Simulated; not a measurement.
# V_S in Al₂ZnS₄: formation energy and charge states

An S vacancy (V_S) in Al₂ZnS₄ (Fd3̄m), in a supercell of 56 atoms. The energies are PBEsol results of an electronic-structure code. Formation energies are given with chemical potentials of the pure elements. For S this is the S-rich limit, where the defect costs the most; other conditions shift all charge states alike. Each straight piece belongs to one charge state, whose charge is the slope; dots mark the transition levels.

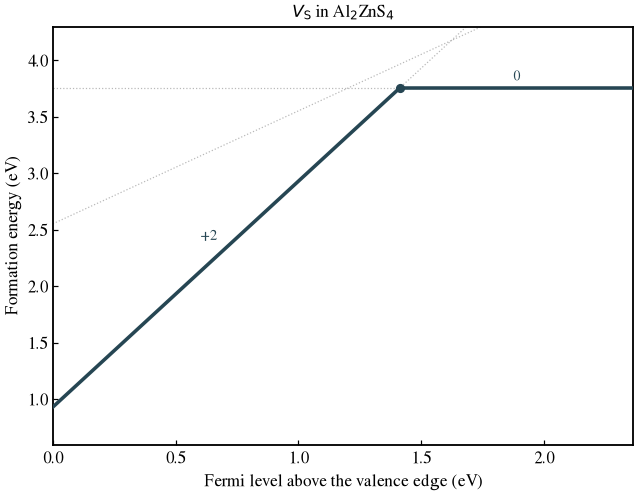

## Questions

1. Which charge state is the lowest with the Fermi level 0.5 eV above the valence edge, and what does the defect cost there?
2. Where is the level ε(+2/0)?
3. Does it act as a donor or an acceptor when the Fermi level is in the middle of the gap?

## Answers

1. +2, at 1.93 eV.
2. 1.41 eV above the valence edge, which is 0.95 eV below the conduction edge.
3. As a donor: it is positively charged.

Charge states from +2 to −1 were run. In charge state −1 carriers would sit in a band of the host, so it is left out. Charged states carry corrections for the periodic images and the potential's zero, of up to 0.23 eV. The gap of 2.36 eV is that of PBEsol, which is as a rule too small; with a hybrid functional levels can move by several tenths of an eV too. Whether Al₂ZnS₄ takes this structure at room conditions isn't tested here.

Values given without a source come from calculations.

Wall times in the study that this comes from, which may hold more runs than are used here, all on 4 threads of Arm Neoverse V1, shared host:

| run | level | formula | atoms | charge | k-mesh | cutoff | runs | wall time |
| --- | --- | --- | --- | --- | --- | --- | --- | --- |
| relaxation of atoms | PBEsol, spin-polarised | Al16Zn8S31 | 55 | -1 | 1×1×1 | 420 eV | 1 | 3.3 min |
| relaxation of atoms | PBEsol | Al16Zn8S31 | 55 | 0 | 1×1×1 | 420 eV | 1 | 86 s |
| relaxation of atoms | PBEsol, spin-polarised | Al16Zn8S31 | 55 | +1 | 1×1×1 | 420 eV | 1 | 2.2 min |
| relaxation of atoms | PBEsol | Al16Zn8S31 | 55 | +2 | 1×1×1 | 420 eV | 1 | 65 s |
| relaxation of atoms | PBEsol | Al2ZnS4 | 56 | 0 | 1×1×1 | 420 eV | 1 | 17 s |
| SCF and bands | PBEsol | Al2ZnS4 | 14 | 0 | 5×5×5 | 420 eV | 2 | 28 to 29 s each |
| SCF and fields at the nuclei, from a saved state | PBEsol, spin-polarised | Al16Zn8S31 | 55 | -1 | 2×2×2 | 420 eV | 1 | 3.2 min |
| SCF, from a saved state | PBEsol | Al16Zn8S31 | 55 | 0 | 2×2×2 | 420 eV | 4 | 65 to 75 s each |
| SCF and fields at the nuclei, from a saved state | PBEsol, spin-polarised | Al16Zn8S31 | 55 | +1 | 2×2×2 | 420 eV | 1 | 2.6 min |
| SCF, from a saved state | PBEsol | Al16Zn8S31 | 55 | +2 | 2×2×2 | 420 eV | 1 | 80 s |
| SCF | PBEsol | Al2ZnS4 | 56 | 0 | 2×2×2 | 420 eV | 1 | 30 s |
| place-levels (post-processing) | PBEsol | Al16Zn8S31 | 55 | 0 | – | – | 1 | 0.55 s |

Each time is that of one step. Some steps read the files of earlier runs, which need not all be listed here.
